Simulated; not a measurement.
# Geometry relaxation, with input and output: BAs (part 1 of 2)

- system: BAs (2 atoms in the cell)
- method: DFT LDA, scalar-relativistic, plane waves, PAW, no spin polarisation

The structure derives from an entry of the Crystallography Open Database. It belongs to a series of runs on one base structure; here: relaxed at 50 GPa. Figures and captions count atoms from 1; the log counts them from 0 in places.

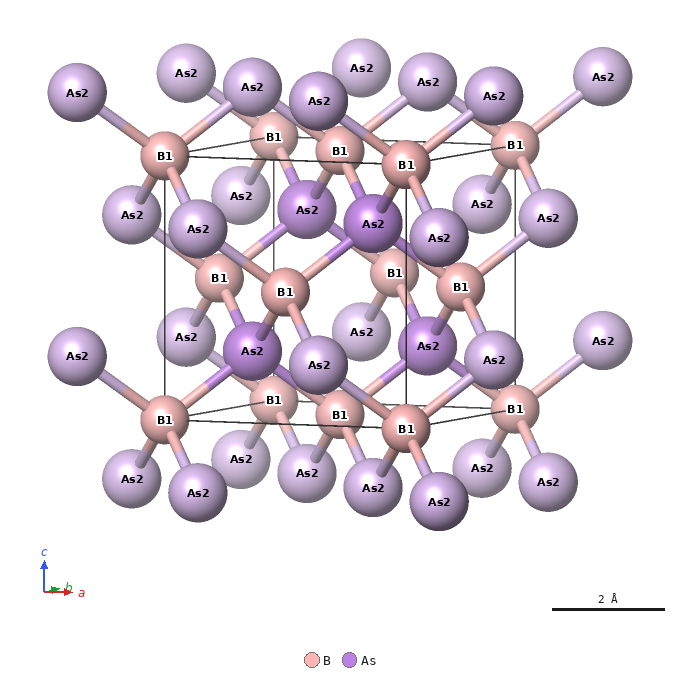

Figure 1. The input geometry (ball-and-stick view of the cell 4 times as large as that of the calculation, set on its symmetry axes, seen at an oblique angle; neighbours outside the cell are drawn fainter; atoms are numbered from 1 in the order of the input). Near neighbours in the crystal (not all of them lie inside the picture): B has 4 As at 2.05 Å; As has 4 B at 2.05 Å.

## Input
```yaml
crystal:
  lattice:
    - [0.0, 2.3660397158, 2.3660397158]
    - [2.3660397158, 0.0, 2.3660397158]
    - [2.3660397158, 2.3660397158, 0.0]
  atoms:
    - { symbol: B, position: [0.0, 0.0, 0.0] }
    - { symbol: As, position: [0.75, 0.75, 0.75] }
basis:
  ecutwfc: 420
kpoints:
  mp_grid: { grid: [10, 10, 10] }
hamiltonian:
  xc: lda
scf:
  occupations: { method: fixed }
output:
  forces: true
  stress: true
  eigenvalues: true
relax:
  adjacent_minimum: "off"
  f_tol: 0.001
  max_steps: 60
  cell: { stress_tol: 0.02, p_target: 50.0 }
```

Launch command:
```bash
dft run input.yaml --threads 1 --pin off --max-ram 3072MiB --backend cpu --events-out ev --progress --plain --runs-dir out
```

## Output
```
Engine: dft, x86_64-unknown-linux-gnu
Pseudopotentials: kind: paw
Pseudopotential: B, paw, valence charge 3, recommended cutoff 420 eV (normal), B.paw
Pseudopotential: As, paw, valence charge 15, recommended cutoff 420 eV (normal), As.paw
Functional definition: SPW92
  exchange = slater_x
  correlation = pw_c
Crystal: 2 atoms, lattice volume = 26.491 Å³
Basis set: ecut = 420 eV, 531 PW (Γ)
Bands: 13, of which v1, the nominal top of the filled ones, is band 9 counted from 1 (8 counted from 0)
Symmetry: 24 space group operations
Space group: F-43m (ITA 216), of the structure as read, at distance tolerance 3.0e-5 Å
k-points: 47 of 1000 (time reversal used)
Non-local potential: B, projectors of the file, l = 0: 2, l = 1: 2, l = 2: 1
Non-local potential: As, projectors of the file, l = 0: 2, l = 1: 2, l = 2: 3, l = 3: 1
PAW form: soft (Blöchl's): semilocal exchange-correlation on the pseudo side does not see the compensation charge
PAW frozen core: B, regenerated for the run's functional, and the local potential with it (the file was generated under x = pbe(κ = 0.804, μ = 0.2195149727645171), c = pbe(β = 0.06672455060314922))
PAW frozen core: As, regenerated for the run's functional, and the local potential with it (the file was generated under x = pbe(κ = 0.804, μ = 0.2195149727645171), c = pbe(β = 0.06672455060314922))
PAW one-centre angular grid: B, 110 points (default); XC on 64 Gauss nodes
PAW one-centre angular grid: As, 590 points (default); XC on 64 Gauss nodes
Initial density: superposition of atomic densities (neutral atoms: chi_scale 0, normalization atom), corrected by the library's trained network
Initial wavefunctions: pseudopotential atomic-orbital guess
Functional: x = slater, c = lda
SCF iter   1: F=—  HF=-4923.533507 eV  |F-HF|=—  |Δ(HF+E_count)|=         —  Δρ=7.26e-3  dr2=1.38e-2  ethr=1.77e-3  ⟨swp⟩=4.3  Hψ=3053  notcnv=0  defer=68
preconditioner: auto → none  [insulator: Δε(μ)=1.099 eV  Ē_g=12.577 eV  n_scr=8 (ndim 8)  ℏωp=20.4 eV  f_vac=0.000  ε∞_Penn≈3.6]
SCF iter   2: F=—  HF=-4923.529078 eV  |F-HF|=—  |Δ(HF+E_count)|=   4.43e-3  Δρ=2.18e-3  dr2=6.86e-4  ethr=7.65e-5  ⟨swp⟩=2.0  Hψ=1120  notcnv=0  defer=87
SCF iter   3: F=—  HF=-4923.528754 eV  |F-HF|=—  |Δ(HF+E_count)|=   3.24e-4  Δρ=1.06e-3  dr2=1.24e-4  ethr=3.81e-6  ⟨swp⟩=2.0  Hψ=1135  notcnv=0  defer=87
SCF iter   4: F=—  HF=-4923.528730 eV  |F-HF|=—  |Δ(HF+E_count)|=   2.37e-5  Δρ=4.01e-4  dr2=1.63e-5  ethr=6.88e-7  ⟨swp⟩=1.0  Hψ=611  notcnv=0  defer=22
SCF iter   5: F=—  HF=-4923.528726 eV  |F-HF|=—  |Δ(HF+E_count)|=   4.38e-6  Δρ=7.39e-5  dr2=5.69e-7  ethr=9.06e-8  ⟨swp⟩=2.3  Hψ=972  notcnv=0
SCF iter   6: F=-4923.528726 eV  HF=-4923.528726 eV  |F-HF|=2.15e-10  |Δ(HF+E_count)|=   4.76e-8  Δρ=6.96e-6  dr2=4.37e-9  ethr=5.56e-10  ⟨swp⟩=5.6  Hψ=2671  notcnv=0
SCF 1 converged in 6 iterations: F = -4923.528726 eV  dr2 = 4.37e-9
  greatest PAW one-centre occupation: 0.999 electrons in one spin orbital (limit 2), on the As atom at site 1 (counted from 0), in its partial waves of l = 2
relax step   1: F+E_penalty+E_count = -4923.52872579 eV  Δ(F+E_penalty+E_count) = +0.000e0 eV  max|allowed force component| = 2.567e-16 eV/Å  Δτ_max = 0.0000 Å  P = +0.009 GPa  Ω = 26.491 Å³  (6 SCF iters, dr2 threshold 1.00e-7 eV, accepted)
Crystal: 2 atoms, lattice volume = 22.802 Å³
Basis set: ecut = 420 eV, 459 PW (Γ)
Initial density: handed on by an earlier stage of this run
Initial wavefunctions: those handed on with the density
iter 1 solved again at ethr=1.18e-3 eV; its pass at ethr=3.10e-3 eV (dr2=2.12e-1 eV) is discarded
SCF iter   1: F=—  HF=-4923.306550 eV  |F-HF|=—  |Δ(HF+E_count)|=         —  Δρ=2.66e-2  dr2=2.13e-1  ethr=1.18e-3  ⟨swp⟩=1.0  Hψ=3800  notcnv=0  defer=3
preconditioner: auto → none  [insulator: Δε(μ)=1.206 eV  Ē_g=13.860 eV  n_scr=8 (ndim 8)  ℏωp=22.0 eV  f_vac=0.000  ε∞_Penn≈3.5]
SCF iter   2: F=—  HF=-4923.230444 eV  |F-HF|=—  |Δ(HF+E_count)|=   7.61e-2  Δρ=5.31e-3  dr2=6.62e-3  ethr=1.18e-3  ⟨swp⟩=2.6  Hψ=914  notcnv=0  defer=76
SCF iter   3: F=—  HF=-4923.227909 eV  |F-HF|=—  |Δ(HF+E_count)|=   2.54e-3  Δρ=1.99e-3  dr2=7.93e-4  ethr=3.68e-5  ⟨swp⟩=3.0  Hψ=1136  notcnv=0  defer=86
SCF iter   4: F=—  HF=-4923.227675 eV  |F-HF|=—  |Δ(HF+E_count)|=   2.34e-4  Δρ=4.51e-4  dr2=2.98e-5  ethr=4.40e-6  ⟨swp⟩=2.9  Hψ=1128  notcnv=0  defer=86
SCF iter   5: F=—  HF=-4923.227674 eV  |F-HF|=—  |Δ(HF+E_count)|=   1.55e-6  Δρ=1.14e-4  dr2=1.29e-6  ethr=1.66e-7  ⟨swp⟩=3.0  Hψ=1070  notcnv=0  defer=2
SCF iter   6: F=-4923.227674 eV  HF=-4923.227674 eV  |F-HF|=5.92e-9  |Δ(HF+E_count)|=   4.56e-7  Δρ=7.58e-6  dr2=6.35e-9  ethr=1.11e-9  ⟨swp⟩=6.0  Hψ=3115  notcnv=0
SCF 2 converged in 6 iterations: F = -4923.227674 eV  dr2 = 6.35e-9
relax step   2: F+E_penalty+E_count = -4923.22767409 eV  Δ(F+E_penalty+E_count) = +3.011e-1 eV  max|allowed force component| = 9.078e-17 eV/Å  Δτ_max = 0.0000 Å  P = +29.887 GPa  Ω = 22.802 Å³  energy of the carried Pulay correction = +2.960e-3 eV  (6 SCF iters, dr2 threshold 2.00e-7 eV, accepted)
Crystal: 2 atoms, lattice volume = 20.854 Å³
Basis set: ecut = 420 eV, 411 PW (Γ)
iter 1 solved again at ethr=4.99e-4 eV; its pass at ethr=3.10e-3 eV (dr2=8.98e-2 eV) is discarded
SCF iter   1: F=—  HF=-4922.747405 eV  |F-HF|=—  |Δ(HF+E_count)|=         —  Δρ=1.85e-2  dr2=9.04e-2  ethr=4.99e-4  ⟨swp⟩=1.0  Hψ=3752  notcnv=0  defer=9
preconditioner: auto → none  [insulator: Δε(μ)=1.048 eV  Ē_g=14.655 eV  n_scr=8 (ndim 8)  ℏωp=23.0 eV  f_vac=0.000  ε∞_Penn≈3.5]
SCF iter   2: F=—  HF=-4922.713948 eV  |F-HF|=—  |Δ(HF+E_count)|=   3.35e-2  Δρ=3.41e-3  dr2=2.22e-3  ethr=4.99e-4  ⟨swp⟩=2.7  Hψ=915  notcnv=0  defer=85
SCF iter   3: F=—  HF=-4922.713068 eV  |F-HF|=—  |Δ(HF+E_count)|=   8.80e-4  Δρ=1.34e-3  dr2=2.84e-4  ethr=1.23e-5  ⟨swp⟩=3.0  Hψ=1134  notcnv=0  defer=88
SCF iter   4: F=—  HF=-4922.712988 eV  |F-HF|=—  |Δ(HF+E_count)|=   8.00e-5  Δρ=2.95e-4  dr2=1.10e-5  ethr=1.58e-6  ⟨swp⟩=3.0  Hψ=1134  notcnv=0  defer=87
SCF iter   5: F=—  HF=-4922.712987 eV  |F-HF|=—  |Δ(HF+E_count)|=   1.13e-6  Δρ=6.96e-5  dr2=4.30e-7  ethr=6.13e-8  ⟨swp⟩=2.0  Hψ=1008  notcnv=0
SCF iter   6: F=-4922.712987 eV  HF=-4922.712987 eV  |F-HF|=1.69e-9  |Δ(HF+E_count)|=   1.85e-7  Δρ=5.37e-6  dr2=2.16e-9  ethr=1.11e-9  ⟨swp⟩=5.9  Hψ=3099  notcnv=0
SCF 3 converged in 6 iterations: F = -4922.712987 eV  dr2 = 2.16e-9
relax step   3: F+E_penalty+E_count = -4922.71298687 eV  Δ(F+E_penalty+E_count) = +5.147e-1 eV  max|allowed force component| = 5.667e-17 eV/Å  Δτ_max = 0.0000 Å  P = +56.763 GPa  Ω = 20.854 Å³  energy of the carried Pulay correction = +4.710e-3 eV  (6 SCF iters, dr2 threshold 2.00e-7 eV, accepted)
Crystal: 2 atoms, lattice volume = 21.312 Å³
iter 1 solved again at ethr=3.43e-5 eV; its pass at ethr=3.10e-3 eV (dr2=6.17e-3 eV) is discarded
SCF iter   1: F=—  HF=-4922.866631 eV  |F-HF|=—  |Δ(HF+E_count)|=         —  Δρ=4.72e-3  dr2=6.10e-3  ethr=3.43e-5  ⟨swp⟩=1.0  Hψ=3334  notcnv=0  defer=75
preconditioner: auto → none  [insulator: Δε(μ)=0.858 eV  Ē_g=14.426 eV  n_scr=8 (ndim 8)  ℏωp=22.8 eV  f_vac=0.000  ε∞_Penn≈3.5]
SCF iter   2: F=—  HF=-4922.864389 eV  |F-HF|=—  |Δ(HF+E_count)|=   2.24e-3  Δρ=8.77e-4  dr2=1.51e-4  ethr=3.39e-5  ⟨swp⟩=2.6  Hψ=907  notcnv=0  defer=87
SCF iter   3: F=—  HF=-4922.864331 eV  |F-HF|=—  |Δ(HF+E_count)|=   5.76e-5  Δρ=3.48e-4  dr2=1.94e-5  ethr=8.38e-7  ⟨swp⟩=3.0  Hψ=1082  notcnv=0  defer=79
SCF iter   4: F=—  HF=-4922.864326 eV  |F-HF|=—  |Δ(HF+E_count)|=   5.10e-6  Δρ=7.72e-5  dr2=7.75e-7  ethr=1.08e-7  ⟨swp⟩=2.1  Hψ=1034  notcnv=0  defer=74
SCF iter   5: F=-4922.864326 eV  HF=-4922.864326 eV  |F-HF|=8.27e-9  |Δ(HF+E_count)|=   9.66e-8  Δρ=1.83e-5  dr2=3.11e-8  ethr=1.11e-9  ⟨swp⟩=6.1  Hψ=3189  notcnv=0
SCF 4 converged in 5 iterations: F = -4922.864326 eV  dr2 = 3.11e-8
relax step   4: F+E_penalty+E_count = -4922.86432588 eV  Δ(F+E_penalty+E_count) = -1.513e-1 eV  max|allowed force component| = 5.898e-17 eV/Å  Δτ_max = 0.0000 Å  P = +49.475 GPa  Ω = 21.312 Å³  energy of the carried Pulay correction = +4.286e-3 eV  (5 SCF iters, dr2 threshold 2.00e-7 eV, accepted)
Crystal: 2 atoms, lattice volume = 21.278 Å³
iter 1 solved again at ethr=1.74e-7 eV; its pass at ethr=3.10e-3 eV (dr2=3.14e-5 eV) is discarded
SCF iter   1: F=—  HF=-4922.853916 eV  |F-HF|=—  |Δ(HF+E_count)|=         —  Δρ=3.38e-4  dr2=3.11e-5  ethr=1.74e-7  ⟨swp⟩=1.0  Hψ=3100  notcnv=0
preconditioner: auto → none  [insulator: Δε(μ)=0.901 eV  Ē_g=14.447 eV  n_scr=8 (ndim 8)  ℏωp=22.8 eV  f_vac=0.000  ε∞_Penn≈3.5]
SCF iter   2: F=—  HF=-4922.853904 eV  |F-HF|=—  |Δ(HF+E_count)|=   1.16e-5  Δρ=6.19e-5  dr2=7.57e-7  ethr=1.73e-7  ⟨swp⟩=2.0  Hψ=766  notcnv=0
SCF iter   3: F=-4922.853904 eV  HF=-4922.853904 eV  |F-HF|=4.58e-8  |Δ(HF+E_count)|=   3.20e-7  Δρ=2.34e-5  dr2=8.92e-8  ethr=1.11e-9  ⟨swp⟩=6.0  Hψ=3275  notcnv=0
SCF 5 converged in 3 iterations: F = -4922.853904 eV  dr2 = 8.92e-8
relax step   5: F+E_penalty+E_count = -4922.85390359 eV  Δ(F+E_penalty+E_count) = +1.042e-2 eV  max|allowed force component| = 4.626e-17 eV/Å  Δτ_max = 0.0000 Å  P = +49.987 GPa  Ω = 21.278 Å³  energy of the carried Pulay correction = +4.317e-3 eV  (3 SCF iters, dr2 threshold 2.00e-7 eV, accepted)
Initial wavefunctions: pseudopotential atomic-orbital guess (no wavefunctions were taken with the density)
iter 1 solved again at ethr=7.07e-8 eV; its pass at ethr=3.10e-3 eV (dr2=1.27e-5 eV) is discarded
SCF iter   1: F=—  HF=-4922.851639 eV  |F-HF|=—  |Δ(HF+E_count)|=         —  Δρ=2.77e-4  dr2=2.17e-6  ethr=7.07e-8  ⟨swp⟩=2.2  Hψ=4620  notcnv=0  defer=87
preconditioner: auto → none  [insulator: Δε(μ)=0.897 eV  Ē_g=14.446 eV  n_scr=8 (ndim 8)  ℏωp=22.8 eV  f_vac=0.000  ε∞_Penn≈3.5]
SCF iter   2: F=—  HF=-4922.851639 eV  |F-HF|=—  |Δ(HF+E_count)|=   4.68e-7  Δρ=1.47e-4  dr2=8.58e-7  ethr=1.20e-8  ⟨swp⟩=2.9  Hψ=1011  notcnv=0  defer=21
SCF iter   3: F=—  HF=-4922.851640 eV  |F-HF|=—  |Δ(HF+E_count)|=   6.35e-7  Δρ=4.38e-5  dr2=7.65e-8  ethr=4.77e-9  ⟨swp⟩=2.0  Hψ=788  notcnv=0  defer=21
SCF iter   4: F=—  HF=-4922.851640 eV  |F-HF|=—  |Δ(HF+E_count)|=   4.69e-8  Δρ=6.69e-6  dr2=2.81e-9  ethr=4.25e-10  ⟨swp⟩=2.0  Hψ=1032  notcnv=0  defer=21
SCF iter   5: F=—  HF=-4922.851640 eV  |F-HF|=—  |Δ(HF+E_count)|=  9.93e-10  Δρ=1.13e-6  dr2=7.39e-11  ethr=1.56e-11  ⟨swp⟩=2.0  Hψ=728  notcnv=0  defer=21
SCF iter   6: F=-4922.851640 eV  HF=-4922.851640 eV  |F-HF|=0.00e0  |Δ(HF+E_count)|=  2.36e-11  Δρ=1.62e-7  dr2=1.15e-12  ethr=1.00e-12  ⟨swp⟩=6.0  Hψ=3393  notcnv=0
SCF 6 converged in 6 iterations: F = -4922.851640 eV  dr2 = 1.15e-12
relax step   6: F+E_penalty+E_count = -4922.85163996 eV  Δ(F+E_penalty+E_count) = +2.264e-3 eV  max|allowed force component| = 7.517e-17 eV/Å  Δτ_max = 0.0000 Å  P = +49.880 GPa  Ω = 21.278 Å³  stress off target by 1.20e-1 GPa  SCF on the basis re-selected at this cell (its energy is not comparable with the rows above)  (6 SCF iters)
basis re-selected at this cell: Δ(F+E_penalty+E_count) = +2.264e-3 eV, ΔP = -0.107 GPa vs the last step (what re-selecting the basis moved, of the pressure what is left beyond the Pulay correction that the steps carried, after the strain that the cell walked since its last selection, with what the two solves' SCF thresholds leave and, on support functions, any second-order correction that the steps lacked; it is no measure of the basis error at this ecutwfc). This SCF's stress stands 1.20e-1 GPa from its target on what of the cell is left free (relax.cell.stress_tol is 2.00e-2 GPa) and its largest allowed force component is 7.52e-17 eV/Å (relax.f_tol is 1.00e-3 eV/Å): not within both, so this SCF does not close the relaxation
Crystal: 2 atoms, lattice volume = 21.270 Å³
iter 1 solved again at ethr=9.60e-9 eV; its pass at ethr=3.10e-3 eV (dr2=1.73e-6 eV) is discarded
```

Cost: the LDA cell relaxation behind this (2 atoms in its input) took 30 s on one thread of Intel Xeon at 2.5 GHz (Skylake/Cascade Lake), with a peak memory of 0.32 GiB. The host was shared, so the time is rough. The program was a development build.
